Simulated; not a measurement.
# SrO (Fm-3m): Tl_Sr, q = +1

How does the lattice of SrO (Fm-3m) respond to Tl_Sr at charge +1, and which states lie at the filling edge? The model is a cell of 54 host atoms with 1 Sr taken out and 1 Tl put in.

Program: an electronic-structure code. Level of theory: plane-wave PAW DFT, r2SCAN; relaxation and single points of a defect supercell at fixed charge in a uniform background. Results are calculated unless marked as measured.

### 1. Starting point

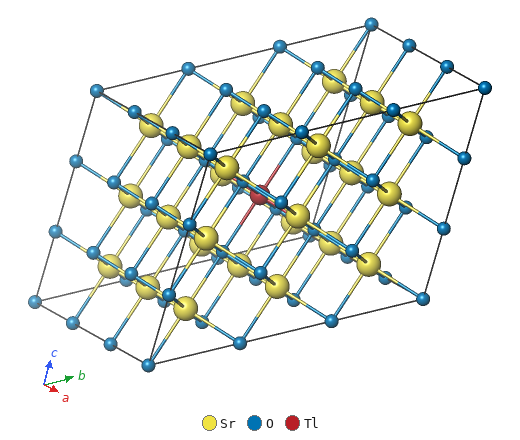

The starting structure, seen slightly off an axis (strontium yellow, oxygen blue, thallium red). Bonds to atoms that aren't drawn are left out. Some periodic images of atoms are drawn too.

The cell holds 54 atoms: 26 Sr, 27 O and 1 Tl. Its edges and angles: a = 10.947 Å, b = 10.947 Å, c = 10.947 Å, α = 60.0°, β = 60.0°, γ = 60.0°. It derives from SrO (space group Fm-3m). Nearest the centre at fractional (0.500, 0.500, 0.500): Tl27 at 0.00 Å, O30 at 2.58 Å, O36 at 2.58 Å, O52 at 2.58 Å, O48 at 2.58 Å, O46 at 2.58 Å, O34 at 2.58 Å, Sr11 at 3.65 Å. The cell carries charge +1.

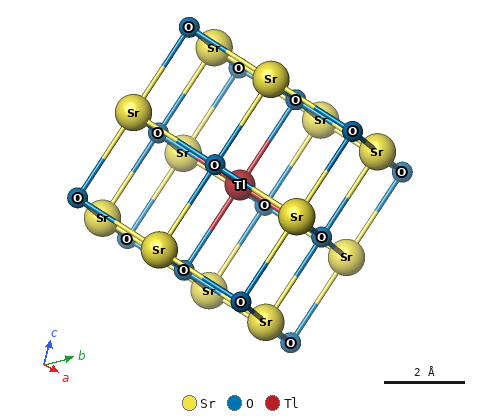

The atoms within 5 Å of the centre.

As a file:

```xyz
54
Lattice="0.0000 7.7404 7.7404 7.7404 0.0000 7.7404 7.7404 7.7404 0.0000" Properties=species:S:1:pos:R:3 pbc="T T T"
Sr    2.5801    2.5801    2.5801
O     0.0000    0.0000    0.0000
Sr    5.1603    5.1603    2.5801
O     2.5801    2.5801    0.0000
Sr    7.7404    7.7404    2.5801
O     5.1603    5.1603    0.0000
Sr    5.1603    2.5801    5.1603
O     2.5801    0.0000    2.5801
Sr    7.7404    5.1603    5.1603
O     5.1603    2.5801    2.5801
Sr   10.3205    7.7404    5.1603
O     7.7404    5.1603    2.5801
Sr    7.7404    2.5801    7.7404
O     5.1603    0.0000    5.1603
Sr   10.3205    5.1603    7.7404
O     7.7404    2.5801    5.1603
Sr   12.9007    7.7404    7.7404
O    10.3205    5.1603    5.1603
Sr    2.5801    5.1603    5.1603
O     0.0000    2.5801    2.5801
Sr    5.1603    7.7404    5.1603
O     2.5801    5.1603    2.5801
Sr    7.7404   10.3205    5.1603
O     5.1603    7.7404    2.5801
Sr    5.1603    5.1603    7.7404
O     2.5801    2.5801    5.1603
Tl    7.7404    7.7404    7.7404
O     5.1603    5.1603    5.1603
Sr   10.3205   10.3205    7.7404
O     7.7404    7.7404    5.1603
Sr    7.7404    5.1603   10.3205
O     5.1603    2.5801    7.7404
Sr   10.3205    7.7404   10.3205
O     7.7404    5.1603    7.7404
Sr   12.9007   10.3205   10.3205
O    10.3205    7.7404    7.7404
Sr    2.5801    7.7404    7.7404
O     0.0000    5.1603    5.1603
Sr    5.1603   10.3205    7.7404
O     2.5801    7.7404    5.1603
Sr    7.7404   12.9007    7.7404
O     5.1603   10.3205    5.1603
Sr    5.1603    7.7404   10.3205
O     2.5801    5.1603    7.7404
Sr    7.7404   10.3205   10.3205
O     5.1603    7.7404    7.7404
Sr   10.3205   12.9007   10.3205
O     7.7404   10.3205    7.7404
Sr    7.7404    7.7404   12.9007
O     5.1603    5.1603   10.3205
Sr   10.3205   10.3205   12.9007
O     7.7404    7.7404   10.3205
Sr   12.9007   12.9007   12.9007
O    10.3205   10.3205   10.3205
```

Known beforehand: the electronic dielectric constant, 3.86, and the static one, 21.43, computed on the host (DFPT, PBEsol, on the r2SCAN cell), and a cell off the functional's own equilibrium shifts the ionic part.

The cell's shortest repeat is 10.9 Å.

The total moment is held at 2 μB.

### 2. Relaxation, r2SCAN

Each atom starts 0.05 Å or so off its site in a random direction: a symmetric start keeps its symmetry, and would miss off-centre moves and Jahn–Teller distortions. Forces are taken at one point at (¼, ¼, ¼). The cell holds 1 electron fewer than the neutral one, with a uniform background that keeps it neutral on the whole. The moment is locked at 2 μB to get this spin state; other moments, where tried, are runs of their own.

Contents of qp1_M2.relax/input.yaml:

```yaml
crystal:
  lattice:
    - [0.0, 2.58013597, 2.58013597]
    - [2.58013597, 0.0, 2.58013597]
    - [2.58013597, 2.58013597, 0.0]
  atoms:
    - { symbol: Sr, position: [0.5, 0.5, 0.5] }
    - { symbol: O, position: [0.0, 0.0, 0.0] }
  supercell: [3, 3, 3]
  defects: [{ substitution: { at: 26, symbol: Tl } }]
total_charge: 1
basis:
  ecutwfc: 500
  xc_grid: 2
hamiltonian:
  xc: r2scan
  pseudopotentials: { kind: paw, paw: { folder: soft_1 } }
kpoints:
  mp_grid: { grid: [1, 1, 1], shift: [0.25, 0.25, 0.25] }
magnetization:
  spin_polarized: true
  initial_magnetization: 2
  spin_locking: { lock_magnetization: hard }
scf:
  occupations: { method: fixed }
  max_iter: 60
output:
  forces: true
  charged_corrections: { epsilon: 3.86, static_epsilon: 21.43 }
relax:
  f_tol: 0.02
  max_steps: 80
  random_displacement: { amplitude: 0.05, seed: 2369 }
checkpoint:
  write: "../qp1_M2.relax.run"
  compress: false
  write_wavefunctions: true
  write_every: 100000
```

Command:

```
$ dft run input.yaml --threads 4 --pin off --max-ram 15073MiB --backend cpu --events-out ev --progress --plain --runs-dir out
```

Numbers of over 12 decimals in the logs are rounded to 6 here.

What it wrote:

```text
[... repeated set-up lines and file paths are left out, and long positions are rounded to six places ...]
Warning: This run holds its total moment fixed (magnetization.spin_locking.lock_magnetization: hard) and mixes its density by anderson or broyden (scf.mixing.algorithm, typed or taken by auto). [...]
Engine: dft, aarch64-unknown-linux-gnu
Pseudopotentials: kind: paw
Pseudopotential: Sr, paw, valence charge 10, recommended cutoff 500 eV (meta_gga), soft_1/Sr.paw
Pseudopotential: O, paw, valence charge 6, recommended cutoff 500 eV (meta_gga), soft_1/O.paw
Pseudopotential: Tl, paw, valence charge 13, recommended cutoff 500 eV (meta_gga), soft_1/Tl.paw
Functional definition: r2SCAN
  parameter k0 = 0.174
  parameter k1 = 0.065
  parameter a1 = 4.9479
  exchange = r2scan_x(k0 = k0, k1 = k1, a1 = a1)
  correlation = r2scan_c
Crystal: 54 atoms, lattice volume = 927.516 Å³
Basis set: ecut = 500 eV, 23505 PW (Γ), exchange–correlation on 160×160×160 points (8 copies of the dense FFT grid, shifted against one another)
Bands: 272, of which v1, the nominal top of the filled ones, is band 217 counted from 1 (216 counted from 0)
Symmetry: 1 space group operations
k-points: 1
Non-local potential: Sr, projectors of the file, l = 0: 3, l = 1: 2, l = 2: 2
Non-local potential: O, projectors of the file, l = 0: 2, l = 1: 2, l = 2: 1
Non-local potential: Tl, projectors of the file, l = 0: 2, l = 1: 2, l = 2: 2, l = 3: 1
PAW form: soft (Blöchl's): semilocal exchange-correlation on the pseudo side does not see the compensation charge
PAW frozen core: Sr, regenerated for the run's functional (the file was generated under x = pbe(κ = 0.804, μ = 0.219515), c = pbe(β = 0.066725))
PAW frozen core: O, regenerated for the run's functional (the file was generated under x = pbe(κ = 0.804, μ = 0.219515), c = pbe(β = 0.066725))
PAW frozen core: Tl, regenerated for the run's functional (the file was generated under x = pbe(κ = 0.804, μ = 0.219515), c = pbe(β = 0.066725))
PAW one-centre angular grid: Sr, 302 points (default); XC on 160 Gauss nodes
PAW one-centre angular grid: O, 302 points (default); XC on 160 Gauss nodes
PAW one-centre angular grid: Tl, 590 points (default); XC on 160 Gauss nodes
Initial density: superposition of atomic densities (chi_scale 0.1, normalization cell, long waves kept (reshape's long-wave potential 0.10 eV rms))
Starting moments: Σ|m| = 2 μB on 54 of 54 sites
Initial wavefunctions: pseudopotential atomic-orbital guess
Functional: x = r2scan, c = r2scan; τ floored in thin density (d = 2e-4 eV/Å³)
SCF iter   1: F=—  HF=-119340.504342 eV  |F-HF|=—  |Δ(HF+E_count)|=         —  Δρ=4.01e-2 (↑3.51e-2 ↓4.01e-2)  dr2=4.70e1  dr2_τ=5.12e-1  dr2_m=3.74e-1  M=2.000 μB ∫|m|=2.107 μB  β_m=1.20  ethr=3.10e-3  ⟨swp⟩=12.0  Hψ=2564  notcnv=0  defer=106
preconditioner: auto → Resta (q_TF=auto, 2.404 Å⁻¹)  ε∞=3.2  [insulator: Δε(μ)=0.029 eV  Ē_g=15.909 eV  n_scr=228 (ndim 8)  ℏωp=23.8 eV  f_vac=0.000  ε∞_Penn≈3.2]
spin=Collinear: Resta preconditioning applied to the charge; magnetization (m = ρ↑ − ρ↓) channel mixes plain (no charge-response kernel on spin).
SCF iter   2: F=—  HF=-119336.990137 eV  |F-HF|=—  |Δ(HF+E_count)|=    3.51e0  Δρ=1.89e-2 (↑1.67e-2 ↓1.89e-2)  dr2=1.27e1  dr2_τ=1.88e-1  dr2_m=2.00e-1  M=2.000 μB ∫|m|=2.270 μB  β_m=1.20  ethr=3.10e-3  ⟨swp⟩=4.5  Hψ=813  notcnv=0  defer=101  κ⁻¹=1.0e0(r=1)
SCF iter   3: F=—  HF=-119336.968312 eV  |F-HF|=—  |Δ(HF+E_count)|=   2.18e-2  Δρ=1.40e-2 (↑1.09e-2 ↓1.40e-2)  dr2=6.32e0  dr2_τ=6.18e-2  dr2_m=2.09e-1  M=2.000 μB ∫|m|=2.297 μB  β_m=1.20  ethr=2.94e-3  ⟨swp⟩=2.0  Hψ=785  notcnv=0  defer=105  κ⁻¹=1.8e-1(r=2)
SCF iter   4: F=—  HF=-119337.538511 eV  |F-HF|=—  |Δ(HF+E_count)|=   5.70e-1  Δρ=1.14e-2 (↑7.98e-3 ↓1.14e-2)  dr2=3.54e0  dr2_τ=4.28e-2  dr2_m=1.73e-1  M=2.000 μB ∫|m|=2.310 μB  β_m=1.20  ethr=1.46e-3  ⟨swp⟩=2.0  Hψ=709  notcnv=0  defer=105  κ⁻¹=1.1e-1(r=3)
SCF iter   5: F=—  HF=-119337.820727 eV  |F-HF|=—  |Δ(HF+E_count)|=   2.82e-1  Δρ=7.17e-3 (↑5.69e-3 ↓7.17e-3)  dr2=1.58e0  dr2_τ=1.90e-2  dr2_m=5.07e-2  M=2.000 μB ∫|m|=2.314 μB  β_m=1.20  ethr=8.15e-4  ⟨swp⟩=2.0  Hψ=708  notcnv=0  defer=105  κ⁻¹=3.3e-2(r=4)
SCF iter   6: F=—  HF=-119338.064959 eV  |F-HF|=—  |Δ(HF+E_count)|=   2.44e-1  Δρ=6.38e-3 (↑2.91e-3 ↓6.38e-3)  dr2=8.30e-1  dr2_τ=8.99e-3  dr2_m=6.41e-2  M=2.000 μB ∫|m|=2.379 μB  β_m=1.20  ethr=3.63e-4  ⟨swp⟩=3.5  Hψ=891  notcnv=0  defer=106  κ⁻¹=5.2e-3(r=5)
SCF iter   7: F=—  HF=-119338.051637 eV  |F-HF|=—  |Δ(HF+E_count)|=   1.33e-2  Δρ=4.08e-3 (↑2.66e-3 ↓4.08e-3)  dr2=2.88e-1  dr2_τ=6.52e-3  dr2_m=3.08e-2  M=2.000 μB ∫|m|=2.339 μB  β_m=1.20  ethr=1.91e-4  ⟨swp⟩=2.0  Hψ=518  notcnv=0  defer=106  κ⁻¹=4.7e-3(r=6)
SCF iter   8: F=—  HF=-119338.097538 eV  |F-HF|=—  |Δ(HF+E_count)|=   4.59e-2  Δρ=4.74e-3 (↑1.63e-3 ↓4.74e-3)  dr2=3.35e-1  dr2_τ=5.67e-3  dr2_m=4.15e-2  M=2.000 μB ∫|m|=2.358 μB  β_m=1.20  ethr=6.64e-5  ⟨swp⟩=3.0  Hψ=535  notcnv=0  defer=106  κ⁻¹=1.7e-3(r=7)
SCF iter   9: F=—  HF=-119338.101502 eV  |F-HF|=—  |Δ(HF+E_count)|=   3.96e-3  Δρ=3.22e-3 (↑1.06e-3 ↓3.22e-3)  dr2=1.57e-1  dr2_τ=2.62e-3  dr2_m=2.00e-2  M=2.000 μB ∫|m|=2.346 μB  β_m=1.20  ethr=6.64e-5  ⟨swp⟩=2.5  Hψ=702  notcnv=0  defer=106  κ⁻¹=1.5e-3(r=8)
SCF iter  10: F=—  HF=-119338.106680 eV  |F-HF|=—  |Δ(HF+E_count)|=   5.18e-3  Δρ=2.15e-3 (↑6.48e-4 ↓2.15e-3)  dr2=6.80e-2  dr2_τ=1.12e-3  dr2_m=8.37e-3  M=2.000 μB ∫|m|=2.343 μB  β_m=1.20  ethr=3.63e-5  ⟨swp⟩=3.0  Hψ=521  notcnv=0  defer=106  κ⁻¹=1.7e-3(r=8)
SCF iter  11: F=—  HF=-119338.108611 eV  |F-HF|=—  |Δ(HF+E_count)|=   1.93e-3  Δρ=1.34e-3 (↑4.22e-4 ↓1.34e-3)  dr2=2.18e-2  dr2_τ=4.08e-4  dr2_m=3.59e-3  M=2.000 μB ∫|m|=2.339 μB  β_m=1.20  ethr=1.57e-5  ⟨swp⟩=2.5  Hψ=535  notcnv=0  defer=106  κ⁻¹=7.1e-4(r=8)
SCF iter  12: F=—  HF=-119338.108986 eV  |F-HF|=—  |Δ(HF+E_count)|=   3.75e-4  Δρ=5.47e-4 (↑3.31e-4 ↓5.47e-4)  dr2=4.21e-3  dr2_τ=7.38e-5  dr2_m=4.05e-4  M=2.000 μB ∫|m|=2.336 μB  β_m=1.20  ethr=5.03e-6  ⟨swp⟩=2.0  Hψ=706  notcnv=0  defer=106  κ⁻¹=4.4e-4(r=8)
SCF iter  13: F=—  HF=-119338.111415 eV  |F-HF|=—  |Δ(HF+E_count)|=   2.43e-3  Δρ=7.89e-4 (↑2.26e-4 ↓7.89e-4)  dr2=9.26e-3  dr2_τ=1.35e-4  dr2_m=1.17e-3  M=2.000 μB ∫|m|=2.338 μB  β_m=1.20  ethr=9.69e-7  ⟨swp⟩=2.0  Hψ=635  notcnv=0  defer=106  κ⁻¹=2.3e-4(r=8)
SCF iter  14: F=—  HF=-119338.111612 eV  |F-HF|=—  |Δ(HF+E_count)|=   1.96e-4  Δρ=2.59e-4 (↑1.21e-4 ↓2.59e-4)  dr2=8.72e-4  dr2_τ=1.03e-5  dr2_m=8.53e-5  M=2.000 μB ∫|m|=2.336 μB  β_m=1.20  ethr=9.69e-7  ⟨swp⟩=2.0  Hψ=639  notcnv=0  defer=106  κ⁻¹=8.6e-5(r=8)
[...]
SCF iter   3: F=—  HF=-119338.655475 eV  |F-HF|=—  |Δ(HF+E_count)|=   1.70e-8  Δρ=3.34e-6 (↑1.86e-6 ↓3.34e-6)  dr2=9.66e-8  dr2_τ=4.79e-10  dr2_m=5.16e-9  M=2.000 μB ∫|m|=2.416 μB  β_m=1.20  ethr=2.30e-11  ⟨swp⟩=3.0  Hψ=1120  notcnv=0  κ⁻¹=2.8e-1(r=2)
SCF iter   4: F=—  HF=-119338.655475 eV  |F-HF|=—  |Δ(HF+E_count)|=   2.12e-8  Δρ=3.24e-6 (↑1.77e-6 ↓3.24e-6)  dr2=8.97e-8  dr2_τ=4.34e-10  dr2_m=5.06e-9  M=2.000 μB ∫|m|=2.416 μB  β_m=1.20  ethr=2.23e-11  ⟨swp⟩=3.0  Hψ=1230  notcnv=0  κ⁻¹=9.8e-2(r=3)
SCF iter   5: F=—  HF=-119338.655475 eV  |F-HF|=—  |Δ(HF+E_count)|=   6.23e-8  Δρ=2.89e-6 (↑1.59e-6 ↓2.89e-6)  dr2=7.10e-8  dr2_τ=3.66e-10  dr2_m=3.91e-9  M=2.000 μB ∫|m|=2.416 μB  β_m=1.20  ethr=2.07e-11  ⟨swp⟩=4.5  Hψ=1581  notcnv=0  κ⁻¹=2.4e-2(r=4)
SCF iter   6: F=—  HF=-119338.655475 eV  |F-HF|=—  |Δ(HF+E_count)|=   5.10e-8  Δρ=2.57e-6 (↑1.46e-6 ↓2.57e-6)  dr2=5.75e-8  dr2_τ=3.56e-10  dr2_m=2.96e-9  M=2.000 μB ∫|m|=2.416 μB  β_m=1.20  ethr=1.64e-11  ⟨swp⟩=4.5  Hψ=1557  notcnv=0  κ⁻¹=2.0e-2(r=5)
SCF iter   7: F=—  HF=-119338.655475 eV  |F-HF|=—  |Δ(HF+E_count)|=   1.15e-7  Δρ=2.13e-6 (↑9.87e-7 ↓2.13e-6)  dr2=5.41e-8  dr2_τ=6.74e-10  dr2_m=4.53e-9  M=2.000 μB ∫|m|=2.416 μB  β_m=1.20  ethr=1.32e-11  ⟨swp⟩=5.0  Hψ=1924  notcnv=0  κ⁻¹=6.5e-3(r=6)
SCF iter   8: F=-119338.655475 eV  HF=-119338.655475 eV  |F-HF|=2.44e-9  |Δ(HF+E_count)|=   3.98e-8  Δρ=1.28e-6 (↑7.54e-7 ↓1.28e-6)  dr2=1.94e-8  dr2_τ=2.03e-10  dr2_m=9.59e-10  M=2.000 μB ∫|m|=2.416 μB  ethr=1.25e-11  ⟨swp⟩=4.5  Hψ=1659  notcnv=0
SCF 5 converged in 8 iterations: F = -119338.655475 eV  dr2 = 1.94e-8
relax step   5: F+E_penalty+E_count = -119338.65547526 eV  Δ(F+E_penalty+E_count) = -3.061e-7 eV  max|allowed force component| = 1.343e-2 eV/Å  Δτ_max = 0.0000 Å  (8 SCF iters, accepted)
NSCF: frozen V_eff on 1 k-points
the band table was solved once a step of the walk had ended and its energy, with any forces and stress, was formed, with the checks that follow a solve (2814 applications of the Hamiltonian). They found nothing against the state; [...]
iter 1 solved again at ethr=4.44e-12 eV; its pass at ethr=3.10e-3 eV (dr2=1.93e-8 eV) is discarded
SCF iter   1: F=—  HF=-119338.655475 eV  |F-HF|=—  |Δ(HF+E_count)|=         —  Δρ=1.28e-6 (↑7.55e-7 ↓1.28e-6)  dr2=1.94e-8  dr2_τ=2.03e-10  dr2_m=9.50e-10  M=2.000 μB ∫|m|=2.416 μB  β_m=1.20  ethr=4.44e-12  ⟨swp⟩=2.0  Hψ=1685  notcnv=0
SCF iter   2: F=-119338.655475 eV  HF=-119338.655475 eV  |F-HF|=3.87e-9  |Δ(HF+E_count)|=   2.78e-9  Δρ=1.15e-6 (↑6.84e-7 ↓1.15e-6)  dr2=1.34e-8  dr2_τ=1.16e-10  dr2_m=6.74e-10  M=2.000 μB ∫|m|=2.416 μB  ethr=4.44e-12  ⟨swp⟩=2.5  Hψ=1014  notcnv=0
SCF 6 converged in 2 iterations: F = -119338.655475 eV  dr2 = 1.34e-8
NSCF: frozen V_eff on 1 k-points
the band table was solved once a step of the walk had ended and its energy, with any forces and stress, was formed, with the checks that follow a solve (1915 applications of the Hamiltonian). They found nothing against the state; [...]
SCF converged after 2 iterations
Stability not checked: this state was not tested for a lower state beside it, because the mixer in use, unlike msr1, does not test its closes by its own steps (another_mixer; see scf.mixing.algorithm and scf.lower_state_search)
Magnetization: 2.0000 μB (218.0000 up, 216.0000 down)
Absolute magnetization: 2.3942 μB (∫|ρ↑−ρ↓|, with the PAW one-centre terms)
Spin contamination: 0.0084 ħ² per cell (⟨S²⟩ above its minimum at these occupations)
Per-site moments (μB) at R_I (Å): [(-0.000895211, 1.063821), (0.066309, 1.059506), (-0.00102609, 1.063744), [... 51 left out ...]
Free energy (F): -119338.655475 eV
Harris-Foulkes:  -119338.655475 eV  (|F-HF|=3.87e-9)
Internal energy: -119338.655475 eV  (E = F + TS)
E sigma→0 (E₀):  -119338.655475 eV
Fermi energy:    7.999754 (↑ 8.513505, ↓ 7.445577) eV
--- Per-component energies (eV) ---
  E_band       = -1856.022921
  E_kinetic    = 10961.241306
  E_local      = -24148.447423  (includes V_loc(G=0)·N_el)
  E_nonlocal   = 7758.394277
  E_hartree    = 6558.742896
  E_xc         = -6421.882273
  E_vxc        = -7389.674496  (∫ρ·V_xc dr)
  E_paw        = -85160.750708  (= ΣΔE_a)
  E_vpaw       = -2581.785420  (= ΣTr[D̂ρ^β])
  E_aug_tail   = 0.007493  (compensation charges beyond the density's cutoff)
  E_vtau       = 426.755184  (kinetic-family band-sum trace: ∫τ·v_τ [+ j·A + Jᵃ·Aᵃ] dr)
  E_ewald      = -28882.341244
  E_core_change = -3.619798  (= ΣΔE_core)
  E_smearing   = -0.000000  (= −TS)
  E_closure    = -0.000000  (closes the sum)
  E_deformation_potential = 18.493413  (in the stress; not in F)
  Σ components = -119338.655475   (vs F -119338.655475, Δ=0.00e0)
--- Forces (eV/Å), atoms counted from 1 ---
  atom   1  Sr     0.00145774    -0.00700353    -0.00435611
  atom   2  O     -0.00928733    -0.00118909    -0.00422535
  [... 6 atoms left out ...]
  atom   9  Sr     0.00504830     0.00810156     0.00618248
  [... 1 atom left out ...]
  atom  11  Sr    -0.00562336     0.00223873     0.00129564
  [... 3 atoms left out ...]
  atom  15  Sr    -0.00613552     0.00265869     0.00187707
  [... 11 atoms left out ...]
  atom  27  Tl    -0.00209471     0.00000304    -0.00273090
  [... 2 atoms left out ...]
  atom  30  O     -0.00847294     0.00370644    -0.00106019
  [... 3 atoms left out ...]
  atom  34  O     -0.00219617    -0.00000054    -0.00096822
  [... 1 atom left out ...]
  atom  36  O     -0.00132093     0.00563293     0.00556976
  [... 9 atoms left out ...]
  atom  46  O     -0.00083347    -0.00495827    -0.00422001
  [... 1 atom left out ...]
  atom  48  O      0.00094215    -0.00345795     0.00004091
  [... 3 atoms left out ...]
  atom  52  O      0.00570873    -0.00585651     0.00173592
  [... 2 atoms left out ...]
  max |Σ_I F_I| component: 6.80e-3 eV/Å
--- Charged-cell corrections in eV (Makov–Payne, q = +1.000 e, ε = 21.430) ---
  F (periodic)     = -119338.655475  (uncorrected; the corrections below are reported, never added to it)
  E_corr1          = +0.099502  (monopole, q²α_M/2εL)
  F Makov-Payne    = -119338.555973  (F + E_corr1; no measured alignment; for a localised charge, not one spread in a band: unchecked)
  no potential alignment in this run, which stands beside a crystal: run the host's input off dft write-host-input, and read the two finished runs by dft place-levels (neither reads a slab, a wire or a sheet, whose cell leaves a vacuum)
--- Band table (eV) ---
  k-point 0 ↑: bands = ["-25.8001", "-25.7456", "-25.7241", "-25.7222", [... 264 left out ...] "15.5991", "15.6381", "15.6389", "15.8327"]
  k-point 0 ↓: bands = ["-25.8010", "-25.7469", "-25.7259", "-25.7239", [... 264 left out ...] "15.6159", "15.6422", "15.6484", "15.8534"]
--- Relaxed structure (5 steps of the walk, 4 accepted, 0 SCFs on fresh bases) ---
  F+E_penalty+E_count = -119338.65547526 eV   max|allowed force component| = 1.343e-2 eV/Å
  atoms:
    - { symbol: Sr, position: [0.166378, 0.167039, 0.167039] }
    - { symbol: O, position: [-0.000348, 0.000404, 0.000473] }
    [... 6 atoms left out ...]
    - { symbol: Sr, position: [0.167467, 0.500439, 0.500186] }
    [... 1 atom left out ...]
    - { symbol: Sr, position: [0.167321, 0.500339, 0.832724] }
    [... 3 atoms left out ...]
    - { symbol: Sr, position: [0.167462, 0.832329, 0.500446] }
    [... 11 atoms left out ...]
    - { symbol: Tl, position: [0.499642, 0.500257, 0.500451] }
    [... 2 atoms left out ...]
    - { symbol: O, position: [0.328272, 0.329272, 0.671490] }
    [... 3 atoms left out ...]
    - { symbol: O, position: [0.328635, 0.671228, 0.329321] }
    [... 1 atom left out ...]
    - { symbol: O, position: [0.328463, 0.671444, 0.671784] }
    [... 9 atoms left out ...]
    - { symbol: O, position: [0.670768, 0.329191, 0.329183] }
    [... 1 atom left out ...]
    - { symbol: O, position: [0.670848, 0.329203, 0.671642] }
    [... 3 atoms left out ...]
    - { symbol: O, position: [0.671143, 0.671300, 0.329330] }
    [... 2 atoms left out ...]
```

Run time: 5.4 min. Hardware: 4 threads of Arm Neoverse V2, shared host; peak memory 3.9 GiB; 21 min of CPU time.

(Continued in part 2 of 2.)

[Logs are printed without paths, hosts, clocks, repeated set-up lines and the standing remarks that a program may print on its own settings, such as how far it seeks lower states.]

[Hosts, paths, dates, database ids (printed as entryN), source tags and the programs' standing remarks are cut or masked in the printed files.]

[A defect's name tells the site on which it was built; relaxed atoms can leave that site.]

[For some hosts the program warned that the k-mesh of the response run may be too coarse for force constants and the static dielectric constant; such warnings are not shown here.]
